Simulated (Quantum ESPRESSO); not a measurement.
## MnO2: cost and accuracy of the plane-wave cutoff: rung 1, start antiferro q=(0,0,1/2) +-

Quantum ESPRESSO 7.5; PBE with U = 3.2 eV on Mn d (ortho-atomic projectors); plane waves with GBRV 1.5 PBE potentials, no spin-orbit coupling.

The wavevector q is in fractions of the reciprocal vectors of the crystal's primitive cell, as the cells of these inputs are built from it; moments change sign between cells as cos(2π q·R).

File pw.in:

```
&CONTROL
  calculation = 'scf'
  prefix = 'pwscf'
  outdir = './tmp'
  pseudo_dir = './pseudo'
  disk_io = 'nowf'
/
&SYSTEM
  ibrav = 0
  celldm(1) = 8
  nat = 6
  ntyp = 3
  ecutwfc = 18
  ecutrho = 126
  nbnd = 37
  occupations = 'smearing'
  smearing = 'fd'
  degauss = 0.00999582
  nspin = 2
  starting_magnetization(1) = 0.3
  starting_magnetization(2) = -0.3
  starting_magnetization(3) = 0
/
&ELECTRONS
  conv_thr = 1.2d-08
  electron_maxstep = 150
  mixing_beta = 0.3
/
ATOMIC_SPECIES
Mn1    54.9380 mn_pbe_v1.5.uspp.F.UPF
Mn2    54.9380 mn_pbe_v1.5.uspp.F.UPF
O      15.9990 o_pbe_v1.2.uspp.F.UPF
CELL_PARAMETERS alat
   0.6747688018172    0.0000000000000    0.0000000000000
  -0.3373844009086    0.5843669240732    0.0000000000000
   0.0000000000000    0.0000000000000    2.1738341920697
ATOMIC_POSITIONS crystal
Mn1     0.0000000000    0.0000000000    0.2500000000
Mn2     0.0000000000    0.0000000000    0.7500000000
O       0.6666666700    0.3333333300    0.1468537150
O       0.6666666700    0.3333333300    0.6468537150
O       0.3333333300    0.6666666700    0.3531462850
O       0.3333333300    0.6666666700    0.8531462850
K_POINTS automatic
8 8 4 0 0 0
HUBBARD {ortho-atomic}
U Mn1-3d 3.2000
U Mn2-3d 3.2000
```

Launch:

```
> OMP_NUM_THREADS=1 mpirun -n 2 pw.x -nk 2 -in pw.in > pw.out
```

Before running it: what should come out for the spin moment in the atom's sphere?

Opposed moments of equal size cancel, so the cell has no net moment. Symmetry leaves 2 kinds of site among the 6 atoms, and equivalent atoms carry values of equal size.

Spin moment in the atom's sphere by atom:

| atom | spin moment in the atom's sphere (μB) |
| --- | --- |
| Mn1 | 2.68 |
| Mn2 | -2.68 |
| O3 | -0.05 |
| O4 | 0.05 |
| O5 | -0.05 |
| O6 | 0.05 |

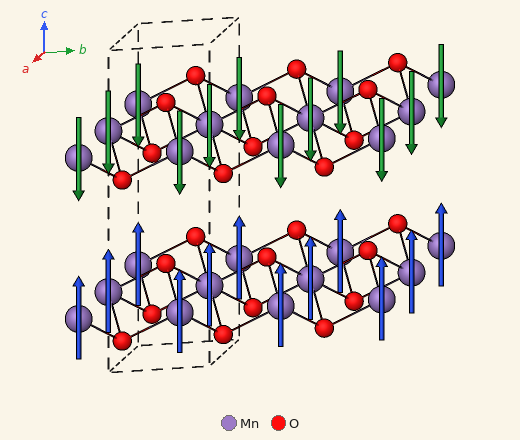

Spin moment in the atom's sphere as arrows, the longest 2.68 μB. Up and down stand for the sign. Arrows give size and sign along the axis of quantisation, drawn up and down the page. The two directions have two colours. 2×3×1 cells are drawn. Some periodic images of atoms are drawn too.

This step gave:

```
magnetization : 0 μB
final state   : antiferromagnetic
```

Cost of the run (Quantum ESPRESSO's pw.x, SCF, PBE+U, spin-polarised, MnO2, 6 atoms, k-mesh 8×8×4, cutoff 244.9 eV): 16 s of wall time on 2 MPI ranks of Intel Xeon Platinum 8259CL at 2.50GHz (Skylake/Cascade Lake), shared host.

[Logs and program files are shortened in this print: banners, set-up blocks, solver, clock and traceback lines can be left out without a mark of their own.]

[Logs are printed without paths, hosts, clocks, repeated set-up lines and the standing remarks that a program may print on its own settings, such as how far it seeks lower states.]

[Hosts, paths, dates, database ids (printed as entryN), source tags and the programs' standing remarks are cut or masked in the printed files.]

[Where a cell is said to come from a database of computed structures, the database is the Materials Project.]
